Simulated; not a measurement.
# F_O in SrO (Fm-3m), charge −1

One charge state (−1) of a substitutional impurity in SrO (Fm-3m), run in a cell of 54 host atoms with 1 O taken out and 1 F put in.

Calculated with an electronic-structure code; plane-wave PAW DFT, r2SCAN; relaxation and single points of a defect supercell at fixed charge in a uniform background.

### 1. Set-up

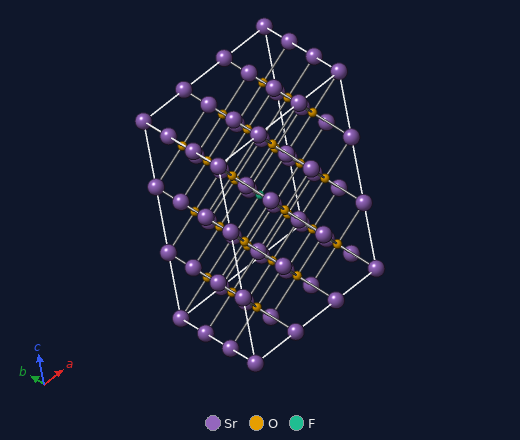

The cell as given, slightly off an axis (strontium purple, oxygen orange, fluorine teal). Bonds to atoms that aren't drawn are left out. Some periodic images of atoms are drawn too.

The cell holds 54 atoms: 27 Sr, 26 O and 1 F. Cell: a = 10.947 Å, b = 10.947 Å, c = 10.947 Å, α = 60.0°, β = 60.0°, γ = 60.0°. It derives from SrO (space group Fm-3m). Nearest the centre at fractional (0.667, 0.667, 0.333): F52 at 0.00 Å, Sr27 at 2.58 Å, Sr33 at 2.58 Å, Sr31 at 2.58 Å, Sr43 at 2.58 Å, Sr45 at 2.58 Å, Sr49 at 2.58 Å, O46 at 3.65 Å. The cell carries charge −1.

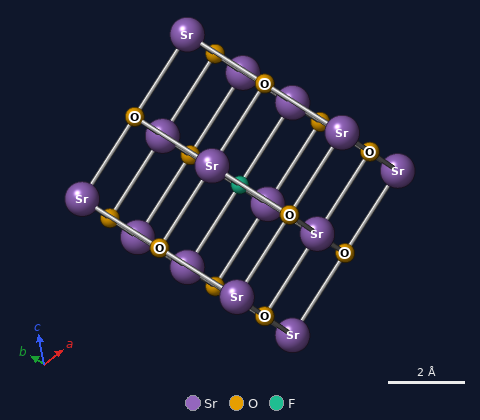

The atoms within 5 Å of the centre.

Screening for the image-charge correction: ε∞ = 3.86, ε0 = 21.43, computed on the host (DFPT, PBEsol, on the r2SCAN cell), and a cell off the functional's own equilibrium shifts the ionic part.

The cell's shortest repeat is 10.9 Å.

The run is spin-polarised, with the moment locked to 2 μB.

### 2. Relaxation, r2SCAN

Each atom starts 0.05 Å or so off its site in a random direction: a symmetric start keeps its symmetry, and would miss off-centre moves and Jahn–Teller distortions. Forces are taken at one point at (¼, ¼, ¼). The cell holds 1 electron more than the neutral one, with a uniform background that keeps it neutral on the whole. The moment is locked at 2 μB to get this spin state; other moments, where tried, are runs of their own.

qm1_M2.relax/input.yaml

```yaml
crystal:
  lattice:
    - [0.0, 7.74040792, 7.74040792]
    - [7.74040792, 0.0, 7.74040792]
    - [7.74040792, 7.74040792, 0.0]
  atoms:
    - { symbol: Sr, position: [0.16666667, 0.16666667, 0.16666667] }
    - { symbol: O, position: [0.0, 0.0, 0.0] }
    - { symbol: Sr, position: [0.16666667, 0.16666667, 0.5] }
    - { symbol: O, position: [0.0, 0.0, 0.33333333] }
    - { symbol: Sr, position: [0.16666667, 0.16666667, 0.83333333] }
    - { symbol: O, position: [0.0, 0.0, 0.66666667] }
    - { symbol: Sr, position: [0.16666667, 0.5, 0.16666667] }
    - { symbol: O, position: [0.0, 0.33333333, 0.0] }
    - { symbol: Sr, position: [0.16666667, 0.5, 0.5] }
    - { symbol: O, position: [0.0, 0.33333333, 0.33333333] }
    - { symbol: Sr, position: [0.16666667, 0.5, 0.83333333] }
    - { symbol: O, position: [0.0, 0.33333333, 0.66666667] }
    - { symbol: Sr, position: [0.16666667, 0.83333333, 0.16666667] }
    - { symbol: O, position: [0.0, 0.66666667, 0.0] }
    - { symbol: Sr, position: [0.16666667, 0.83333333, 0.5] }
    - { symbol: O, position: [0.0, 0.66666667, 0.33333333] }
    - { symbol: Sr, position: [0.16666667, 0.83333333, 0.83333333] }
    - { symbol: O, position: [0.0, 0.66666667, 0.66666667] }
    - { symbol: Sr, position: [0.5, 0.16666667, 0.16666667] }
    - { symbol: O, position: [0.33333333, 0.0, 0.0] }
    - { symbol: Sr, position: [0.5, 0.16666667, 0.5] }
    - { symbol: O, position: [0.33333333, 0.0, 0.33333333] }
    - { symbol: Sr, position: [0.5, 0.16666667, 0.83333333] }
    - { symbol: O, position: [0.33333333, 0.0, 0.66666667] }
    - { symbol: Sr, position: [0.5, 0.5, 0.16666667] }
    - { symbol: O, position: [0.33333333, 0.33333333, 0.0] }
    - { symbol: Sr, position: [0.5, 0.5, 0.5] }
    - { symbol: O, position: [0.33333333, 0.33333333, 0.33333333] }
    - { symbol: Sr, position: [0.5, 0.5, 0.83333333] }
    - { symbol: O, position: [0.33333333, 0.33333333, 0.66666667] }
    - { symbol: Sr, position: [0.5, 0.83333333, 0.16666667] }
    - { symbol: O, position: [0.33333333, 0.66666667, 0.0] }
    - { symbol: Sr, position: [0.5, 0.83333333, 0.5] }
    - { symbol: O, position: [0.33333333, 0.66666667, 0.33333333] }
    - { symbol: Sr, position: [0.5, 0.83333333, 0.83333333] }
    - { symbol: O, position: [0.33333333, 0.66666667, 0.66666667] }
    - { symbol: Sr, position: [0.83333333, 0.16666667, 0.16666667] }
    - { symbol: O, position: [0.66666667, 0.0, 0.0] }
    - { symbol: Sr, position: [0.83333333, 0.16666667, 0.5] }
    - { symbol: O, position: [0.66666667, 0.0, 0.33333333] }
    - { symbol: Sr, position: [0.83333333, 0.16666667, 0.83333333] }
    - { symbol: O, position: [0.66666667, 0.0, 0.66666667] }
    - { symbol: Sr, position: [0.83333333, 0.5, 0.16666667] }
    - { symbol: O, position: [0.66666667, 0.33333333, 0.0] }
    - { symbol: Sr, position: [0.83333333, 0.5, 0.5] }
    - { symbol: O, position: [0.66666667, 0.33333333, 0.33333333] }
    - { symbol: Sr, position: [0.83333333, 0.5, 0.83333333] }
    - { symbol: O, position: [0.66666667, 0.33333333, 0.66666667] }
    - { symbol: Sr, position: [0.83333333, 0.83333333, 0.16666667] }
    - { symbol: O, position: [0.66666667, 0.66666667, 0.0] }
    - { symbol: Sr, position: [0.83333333, 0.83333333, 0.5] }
    - { symbol: F, position: [0.66666667, 0.66666667, 0.33333333] }
    - { symbol: Sr, position: [0.83333333, 0.83333333, 0.83333333] }
    - { symbol: O, position: [0.66666667, 0.66666667, 0.66666667] }
  host:
    repeats: [3, 3, 3]
    atoms:
      - { symbol: Sr, position: [0.5, 0.5, 0.5] }
      - { symbol: O, position: [0.0, 0.0, 0.0] }
total_charge: -1
basis:
  ecutwfc: 500
  xc_grid: 2
hamiltonian:
  xc: r2scan
  pseudopotentials: { kind: paw, paw: { folder: soft_1 } }
kpoints:
  mp_grid: { grid: [1, 1, 1], shift: [0.25, 0.25, 0.25] }
magnetization:
  spin_polarized: true
  initial_magnetization: 2
  spin_locking: { lock_magnetization: hard }
scf:
  occupations: { method: fixed }
  max_iter: 60
output:
  forces: true
  charged_corrections:
    epsilon: 3.86
    static_epsilon: 21.43
    defect_position: [0.666667, 0.666667, 0.333333]
relax:
  f_tol: 0.02
  max_steps: 80
  random_displacement: { amplitude: 0.05, seed: 6931 }
checkpoint:
  write: "../qm1_M2.relax.run"
  compress: false
  write_wavefunctions: true
  write_every: 100000
```

On the command line:

```sh
$ dft run input.yaml --threads 4 --pin off --max-ram 15073MiB --backend cpu --events-out ev --progress --plain --runs-dir out
```

Numbers of over 12 decimals in the logs are rounded to 6 here.

The program printed:

```text
[... repeated set-up lines and file paths are left out, and long positions are rounded to six places ...]
Warning: This run holds its total moment fixed (magnetization.spin_locking.lock_magnetization: hard) and mixes its density by anderson or broyden (scf.mixing.algorithm, typed or taken by auto). [...]
Engine: dft, aarch64-unknown-linux-gnu
Pseudopotentials: kind: paw
Pseudopotential: Sr, paw, valence charge 10, recommended cutoff 500 eV (meta_gga), soft_1/Sr.paw
Pseudopotential: O, paw, valence charge 6, recommended cutoff 500 eV (meta_gga), soft_1/O.paw
Pseudopotential: F, paw, valence charge 7, recommended cutoff 500 eV (meta_gga), soft_1/F.paw
Functional definition: r2SCAN
  parameter k0 = 0.174
  parameter k1 = 0.065
  parameter a1 = 4.9479
  exchange = r2scan_x(k0 = k0, k1 = k1, a1 = a1)
  correlation = r2scan_c
Crystal: 54 atoms, lattice volume = 927.516 Å³
Basis set: ecut = 500 eV, 23505 PW (Γ), exchange–correlation on 160×160×160 points (8 copies of the dense FFT grid, shifted against one another)
Bands: 272, of which v1, the nominal top of the filled ones, is band 217 counted from 1 (216 counted from 0)
Symmetry: 1 space group operations
k-points: 1
Non-local potential: Sr, projectors of the file, l = 0: 3, l = 1: 2, l = 2: 2
Non-local potential: O, projectors of the file, l = 0: 2, l = 1: 2, l = 2: 1
Non-local potential: F, projectors of the file, l = 0: 2, l = 1: 2, l = 2: 1
PAW form: soft (Blöchl's): semilocal exchange-correlation on the pseudo side does not see the compensation charge
PAW frozen core: Sr, regenerated for the run's functional (the file was generated under x = pbe(κ = 0.804, μ = 0.219515), c = pbe(β = 0.066725))
PAW frozen core: O, regenerated for the run's functional (the file was generated under x = pbe(κ = 0.804, μ = 0.219515), c = pbe(β = 0.066725))
PAW frozen core: F, regenerated for the run's functional (the file was generated under x = pbe(κ = 0.804, μ = 0.219515), c = pbe(β = 0.066725))
PAW one-centre angular grid: Sr, 302 points (default); XC on 160 Gauss nodes
PAW one-centre angular grid: O, 302 points (default); XC on 160 Gauss nodes
PAW one-centre angular grid: F, 302 points (default); XC on 160 Gauss nodes
Initial density: superposition of atomic densities (chi_scale 0.1, normalization cell, long waves kept (reshape's long-wave potential 0.23 eV rms))
Starting moments: Σ|m| = 2 μB on 54 of 54 sites
Initial wavefunctions: pseudopotential atomic-orbital guess
Functional: x = r2scan, c = r2scan; τ floored in thin density (d = 2e-4 eV/Å³)
SCF iter   1: F=—  HF=-111672.937337 eV  |F-HF|=—  |Δ(HF+E_count)|=         —  Δρ=6.25e-2 (↑5.98e-2 ↓6.25e-2)  dr2=1.59e2  dr2_τ=1.10e0  dr2_m=7.26e-2  M=2.000 μB ∫|m|=2.005 μB  β_m=1.20  ethr=3.10e-3  ⟨swp⟩=14.0  Hψ=3012  notcnv=0  defer=95
preconditioner: auto → Resta (q_TF=auto, 2.404 Å⁻¹)  ε∞=3.2  [insulator: Δε(μ)=0.037 eV  Ē_g=15.966 eV  n_scr=228 (ndim 8)  ℏωp=23.8 eV  f_vac=0.000  ε∞_Penn≈3.2]
spin=Collinear: Resta preconditioning applied to the charge; magnetization (m = ρ↑ − ρ↓) channel mixes plain (no charge-response kernel on spin).
SCF iter   2: F=—  HF=-111657.176383 eV  |F-HF|=—  |Δ(HF+E_count)|=    1.58e1  Δρ=1.98e-2 (↑1.78e-2 ↓1.98e-2)  dr2=1.20e1  dr2_τ=5.15e-1  dr2_m=8.85e-2  M=2.000 μB ∫|m|=2.059 μB  β_m=1.20  ethr=3.10e-3  ⟨swp⟩=5.0  Hψ=1336  notcnv=0  defer=102  κ⁻¹=1.0e0(r=1)
SCF iter   3: F=—  HF=-111657.015500 eV  |F-HF|=—  |Δ(HF+E_count)|=   1.61e-1  Δρ=1.20e-2 (↑1.20e-2 ↓1.17e-2)  dr2=5.97e0  dr2_τ=5.00e-2  dr2_m=4.32e-3  M=2.000 μB ∫|m|=2.164 μB  β_m=1.20  ethr=2.75e-3  ⟨swp⟩=3.0  Hψ=978  notcnv=0  defer=102  κ⁻¹=1.4e-2(r=2)
SCF iter   4: F=—  HF=-111658.049679 eV  |F-HF|=—  |Δ(HF+E_count)|=    1.03e0  Δρ=5.79e-3 (↑5.79e-3 ↓5.56e-3)  dr2=1.58e0  dr2_τ=1.17e-2  dr2_m=6.89e-3  M=2.000 μB ∫|m|=2.266 μB  β_m=1.20  ethr=1.38e-3  ⟨swp⟩=4.0  Hψ=996  notcnv=0  defer=104  κ⁻¹=3.3e-3(r=3)
SCF iter   5: F=—  HF=-111658.323790 eV  |F-HF|=—  |Δ(HF+E_count)|=   2.74e-1  Δρ=2.77e-3 (↑2.43e-3 ↓2.77e-3)  dr2=2.44e-1  dr2_τ=3.13e-3  dr2_m=4.10e-3  M=2.000 μB ∫|m|=2.307 μB  β_m=1.20  ethr=3.65e-4  ⟨swp⟩=4.5  Hψ=826  notcnv=0  defer=105  κ⁻¹=1.2e-3(r=4)
SCF iter   6: F=—  HF=-111658.354991 eV  |F-HF|=—  |Δ(HF+E_count)|=   3.12e-2  Δρ=1.47e-3 (↑1.45e-3 ↓1.47e-3)  dr2=7.05e-2  dr2_τ=9.51e-4  dr2_m=3.91e-4  M=2.000 μB ∫|m|=2.306 μB  β_m=1.20  ethr=5.61e-5  ⟨swp⟩=3.5  Hψ=800  notcnv=0  defer=106  κ⁻¹=2.0e-4(r=5)
SCF iter   7: F=—  HF=-111658.370074 eV  |F-HF|=—  |Δ(HF+E_count)|=   1.51e-2  Δρ=6.77e-4 (↑6.77e-4 ↓6.20e-4)  dr2=1.14e-2  dr2_τ=2.13e-4  dr2_m=1.48e-4  M=2.000 μB ∫|m|=2.301 μB  β_m=1.20  ethr=1.62e-5  ⟨swp⟩=5.0  Hψ=741  notcnv=0  defer=106  κ⁻¹=6.1e-5(r=6)
SCF iter   8: F=—  HF=-111658.374681 eV  |F-HF|=—  |Δ(HF+E_count)|=   4.61e-3  Δρ=2.95e-4 (↑2.87e-4 ↓2.95e-4)  dr2=2.69e-3  dr2_τ=4.19e-5  dr2_m=6.92e-6  M=2.000 μB ∫|m|=2.298 μB  β_m=1.20  ethr=2.62e-6  ⟨swp⟩=3.5  Hψ=734  notcnv=0  defer=106  κ⁻¹=5.1e-6(r=7)
SCF iter   9: F=—  HF=-111658.377624 eV  |F-HF|=—  |Δ(HF+E_count)|=   2.94e-3  Δρ=9.99e-5 (↑9.94e-5 ↓9.99e-5)  dr2=2.48e-4  dr2_τ=6.06e-6  dr2_m=4.10e-6  M=2.000 μB ∫|m|=2.293 μB  β_m=1.20  ethr=6.19e-7  ⟨swp⟩=2.5  Hψ=984  notcnv=0  defer=106  κ⁻¹=6.7e-7(r=8)
SCF iter  10: F=—  HF=-111658.377723 eV  |F-HF|=—  |Δ(HF+E_count)|=   9.97e-5  Δρ=5.33e-5 (↑4.88e-5 ↓5.33e-5)  dr2=5.80e-5  dr2_τ=1.35e-6  dr2_m=8.86e-7  M=2.000 μB ∫|m|=2.291 μB  β_m=1.20  ethr=5.73e-8  ⟨swp⟩=2.5  Hψ=773  notcnv=0  defer=106  κ⁻¹=1.0e-5(r=8)
SCF iter  11: F=—  HF=-111658.377756 eV  |F-HF|=—  |Δ(HF+E_count)|=   3.24e-5  Δρ=2.76e-5 (↑2.76e-5 ↓2.67e-5)  dr2=1.58e-5  dr2_τ=3.69e-7  dr2_m=1.89e-7  M=2.000 μB ∫|m|=2.290 μB  β_m=1.20  ethr=1.34e-8  ⟨swp⟩=2.0  Hψ=808  notcnv=0  defer=106  κ⁻¹=2.6e-6(r=8)
SCF iter  12: F=-111658.377765 eV  HF=-111658.377765 eV  |F-HF|=6.96e-7  |Δ(HF+E_count)|=   8.75e-6  Δρ=1.54e-5 (↑1.54e-5 ↓1.47e-5)  dr2=7.45e-6  dr2_τ=1.02e-7  dr2_m=2.95e-8  M=2.000 μB ∫|m|=2.289 μB  ethr=2.30e-9  ⟨swp⟩=5.0  Hψ=1439  notcnv=0
SCF 1 converged in 12 iterations: F = -111658.377765 eV  dr2 = 7.45e-6
  greatest PAW one-centre occupation: 0.989 electrons in one spin orbital (limit 2), on the Sr atom at site 20 (counted from 0), in its partial waves of l = 0
relax step   1: F+E_penalty+E_count = -111658.37776532 eV  Δ(F+E_penalty+E_count) = +0.000e0 eV  max|allowed force component| = 1.060e0 eV/Å  Δτ_max = 0.0000 Å  (12 SCF iters, dr2 threshold 1.00e-5 eV, accepted)
[... the SCF cycles and remarks between the steps are left out from here to the last step ...]
[...]
SCF iter   4: F=—  HF=-111659.014313 eV  |F-HF|=—  |Δ(HF+E_count)|=   2.74e-5  Δρ=3.10e-5 (↑3.05e-5 ↓3.10e-5)  dr2=2.90e-5  dr2_τ=5.23e-7  dr2_m=3.29e-8  M=2.000 μB ∫|m|=2.297 μB  β_m=1.20  ethr=6.63e-8  ⟨swp⟩=2.5  Hψ=774  notcnv=0  defer=102  κ⁻¹=1.6e-3(r=3)
SCF iter   5: F=—  HF=-111659.016085 eV  |F-HF|=—  |Δ(HF+E_count)|=   1.77e-3  Δρ=1.58e-5 (↑1.56e-5 ↓1.58e-5)  dr2=8.89e-6  dr2_τ=9.90e-8  dr2_m=6.90e-9  M=2.000 μB ∫|m|=2.297 μB  β_m=1.20  ethr=6.69e-9  ⟨swp⟩=3.0  Hψ=829  notcnv=0  defer=95  κ⁻¹=2.6e-4(r=4)
SCF iter   6: F=—  HF=-111659.016085 eV  |F-HF|=—  |Δ(HF+E_count)|=   1.12e-8  Δρ=4.35e-6 (↑4.15e-6 ↓4.35e-6)  dr2=7.00e-7  dr2_τ=1.26e-8  dr2_m=1.48e-8  M=2.000 μB ∫|m|=2.297 μB  β_m=1.20  ethr=2.05e-9  ⟨swp⟩=2.5  Hψ=746  notcnv=0  defer=95  κ⁻¹=4.2e-5(r=5)
SCF iter   7: F=—  HF=-111659.016085 eV  |F-HF|=—  |Δ(HF+E_count)|=   4.82e-8  Δρ=2.91e-6 (↑2.91e-6 ↓2.84e-6)  dr2=1.51e-7  dr2_τ=4.12e-9  dr2_m=2.44e-9  M=2.000 μB ∫|m|=2.297 μB  β_m=1.20  ethr=1.61e-10  ⟨swp⟩=3.5  Hψ=963  notcnv=0  defer=95  κ⁻¹=8.7e-6(r=6)
SCF iter   8: F=—  HF=-111659.016085 eV  |F-HF|=—  |Δ(HF+E_count)|=   6.13e-8  Δρ=1.81e-6 (↑1.77e-6 ↓1.81e-6)  dr2=5.27e-8  dr2_τ=1.40e-9  dr2_m=7.00e-10  M=2.000 μB ∫|m|=2.297 μB  β_m=1.20  ethr=2.30e-11  ⟨swp⟩=4.5  Hψ=1501  notcnv=0  κ⁻¹=2.9e-6(r=7)
SCF iter   9: F=-111659.016085 eV  HF=-111659.016085 eV  |F-HF|=5.47e-9  |Δ(HF+E_count)|=   1.50e-8  Δρ=8.26e-7 (↑7.98e-7 ↓8.26e-7)  dr2=1.56e-8  dr2_τ=3.01e-10  dr2_m=1.50e-10  M=2.000 μB ∫|m|=2.297 μB  ethr=1.21e-11  ⟨swp⟩=3.5  Hψ=1354  notcnv=0
SCF 5 converged in 9 iterations: F = -111659.016085 eV  dr2 = 1.56e-8
relax step   5: F+E_penalty+E_count = -111659.01608463 eV  Δ(F+E_penalty+E_count) = -2.848e-3 eV  max|allowed force component| = 1.135e-2 eV/Å  Δτ_max = 0.0071 Å  (9 SCF iters, accepted)
NSCF: frozen V_eff on 1 k-points
the band table was solved once a step of the walk had ended and its energy, with any forces and stress, was formed, with the checks that follow a solve (2842 applications of the Hamiltonian). They found nothing against the state; [...]
iter 1 solved again at ethr=3.61e-12 eV; its pass at ethr=3.10e-3 eV (dr2=1.57e-8 eV) is discarded
SCF iter   1: F=—  HF=-111659.016085 eV  |F-HF|=—  |Δ(HF+E_count)|=         —  Δρ=8.25e-7 (↑7.96e-7 ↓8.25e-7)  dr2=1.56e-8  dr2_τ=2.99e-10  dr2_m=1.49e-10  M=2.000 μB ∫|m|=2.297 μB  β_m=1.20  ethr=3.61e-12  ⟨swp⟩=2.0  Hψ=1697  notcnv=0
SCF iter   2: F=-111659.016085 eV  HF=-111659.016085 eV  |F-HF|=3.57e-9  |Δ(HF+E_count)|=   3.20e-9  Δρ=6.08e-7 (↑5.81e-7 ↓6.08e-7)  dr2=8.47e-9  dr2_τ=1.61e-10  dr2_m=1.67e-11  M=2.000 μB ∫|m|=2.297 μB  ethr=3.59e-12  ⟨swp⟩=2.0  Hψ=986  notcnv=0
SCF 6 converged in 2 iterations: F = -111659.016085 eV  dr2 = 8.47e-9
NSCF: frozen V_eff on 1 k-points
the band table was solved once a step of the walk had ended and its energy, with any forces and stress, was formed, with the checks that follow a solve (1942 applications of the Hamiltonian). They found nothing against the state; [...]
SCF converged after 2 iterations
Stability not checked: this state was not tested for a lower state beside it, because the mixer in use, unlike msr1, does not test its closes by its own steps (another_mixer; see scf.mixing.algorithm and scf.lower_state_search)
Magnetization: 2.0000 μB (218.0000 up, 216.0000 down)
Absolute magnetization: 2.2839 μB (∫|ρ↑−ρ↓|, with the PAW one-centre terms)
Spin contamination: 0.0010 ħ² per cell (⟨S²⟩ above its minimum at these occupations)
Per-site moments (μB) at R_I (Å): [(0.020172, 1.062721), (-0.00265371, 1.024183), (0.020166, 1.062520), [... 51 left out ...]
Free energy (F): -111659.016085 eV
Harris-Foulkes:  -111659.016085 eV  (|F-HF|=3.57e-9)
Internal energy: -111659.016085 eV  (E = F + TS)
E sigma→0 (E₀):  -111659.016085 eV
Fermi energy:    11.696248 (↑ 11.696248, ↓ 7.440484) eV
--- Per-component energies (eV) ---
  E_band       = -1937.025739
  E_kinetic    = 11001.811601
  E_local      = -24187.854986  (includes V_loc(G=0)·N_el)
  E_nonlocal   = 7705.659839
  E_hartree    = 6496.193973
  E_xc         = -6442.562714
  E_vxc        = -7469.107379  (∫ρ·V_xc dr)
  E_paw        = -77703.048689  (= ΣΔE_a)
  E_vpaw       = -2408.689227  (= ΣTr[D̂ρ^β])
  E_aug_tail   = 0.007588  (compensation charges beyond the density's cutoff)
  E_vtau       = 428.758828  (kinetic-family band-sum trace: ∫τ·v_τ [+ j·A + Jᵃ·Aᵃ] dr)
  E_ewald      = -28524.417858
  E_core_change = -4.804838  (= ΣΔE_core)
  E_smearing   = -0.000000  (= −TS)
  E_closure    = 0.000000  (closes the sum)
  E_deformation_potential = -18.572347  (in the stress; not in F)
  Σ components = -111659.016085   (vs F -111659.016085, Δ=0.00e0)
--- Forces (eV/Å), atoms counted from 1 ---
  atom   1  Sr    -0.00055842     0.00040442    -0.00145506
  atom   2  O     -0.00450310     0.00039765     0.00002674
  [... 24 atoms left out ...]
  atom  27  Sr     0.00303365    -0.00074451     0.00004090
  [... 3 atoms left out ...]
  atom  31  Sr    -0.00052929    -0.00138448    -0.00116594
  [... 1 atom left out ...]
  atom  33  Sr     0.00249193    -0.00051336    -0.00327029
  [... 2 atoms left out ...]
  atom  36  O     -0.00875830     0.00097758     0.00480803
  [... 6 atoms left out ...]
  atom  43  Sr     0.00400497     0.00064786    -0.00261826
  [... 1 atom left out ...]
  atom  45  Sr     0.00225818    -0.00174658     0.00186408
  [... 2 atoms left out ...]
  atom  48  O     -0.00211045    -0.00129366     0.00246177
  atom  49  Sr     0.00198657     0.00330539     0.00070630
  [... 2 atoms left out ...]
  atom  52  F      0.00189420    -0.00318156     0.00006500
  [... 1 atom left out ...]
  atom  54  O     -0.00311934    -0.00135497    -0.00074266
  max |Σ_I F_I| component: 4.38e-3 eV/Å
--- Charged-cell corrections in eV (Makov–Payne, q = -1.000 e, ε = 21.430) ---
  F (periodic)     = -111659.016085  (uncorrected; the corrections below are reported, never added to it)
  E_corr1          = +0.099502  (monopole, q²α_M/2εL)
  F Makov-Payne    = -111658.916583  (F + E_corr1; no measured alignment; for a localised charge, not one spread in a band: unchecked)
  no potential alignment in this run, which stands beside a crystal: run the host's input off dft write-host-input, and read the two finished runs by dft place-levels (neither reads a slab, a wire or a sheet, whose cell leaves a vacuum)
--- Band table (eV) ---
  k-point 0 ↑: bands = ["-25.9553", "-25.9168", "-25.9142", "-25.9134", [... 264 left out ...] "15.4839", "15.4841", "15.8135", "15.8138"]
  k-point 0 ↓: bands = ["-25.9324", "-25.8941", "-25.8915", "-25.8907", [... 264 left out ...] "15.5461", "15.5463", "15.8825", "15.8960"]
--- Relaxed structure (5 steps of the walk, 4 accepted, 0 SCFs on fresh bases) ---
  F+E_penalty+E_count = -111659.01608463 eV   max|allowed force component| = 1.135e-2 eV/Å
  atoms:
    - { symbol: Sr, position: [0.166505, 0.165957, 0.167725] }
    - { symbol: O, position: [5.862475931959281e-5, -0.000505, -0.000185] }
    [... 24 atoms left out ...]
    - { symbol: Sr, position: [0.494174, 0.493520, 0.506412] }
    [... 3 atoms left out ...]
    - { symbol: Sr, position: [0.494184, 0.839492, 0.160438] }
    [... 1 atom left out ...]
    - { symbol: Sr, position: [0.493769, 0.839075, 0.505950] }
    [... 2 atoms left out ...]
    - { symbol: O, position: [0.336104, 0.666346, 0.664040] }
    [... 6 atoms left out ...]
    - { symbol: Sr, position: [0.840155, 0.493560, 0.160409] }
    [... 1 atom left out ...]
    - { symbol: Sr, position: [0.839685, 0.493076, 0.506011] }
    [... 2 atoms left out ...]
    - { symbol: O, position: [0.666880, 0.335658, 0.663907] }
    - { symbol: Sr, position: [0.839684, 0.839103, 0.159988] }
    [... 2 atoms left out ...]
    - { symbol: F, position: [0.667037, 0.666137, 0.333296] }
    [... 1 atom left out ...]
    - { symbol: O, position: [0.667302, 0.666717, 0.663072] }
```

Run time: 4.2 min. Hardware: 4 threads of Arm Neoverse V2, shared host; peak memory 3.8 GiB; 17 min of CPU time.

(Continued in part 2 of 2.)

[Logs are printed without paths, hosts, clocks, repeated set-up lines and the standing remarks that a program may print on its own settings, such as how far it seeks lower states.]

[Hosts, paths, dates, database ids (printed as entryN), source tags and the programs' standing remarks are cut or masked in the printed files.]

[A defect's name tells the site on which it was built; relaxed atoms can leave that site.]

[For some hosts the program warned that the k-mesh of the response run may be too coarse for force constants and the static dielectric constant; such warnings are not shown here.]
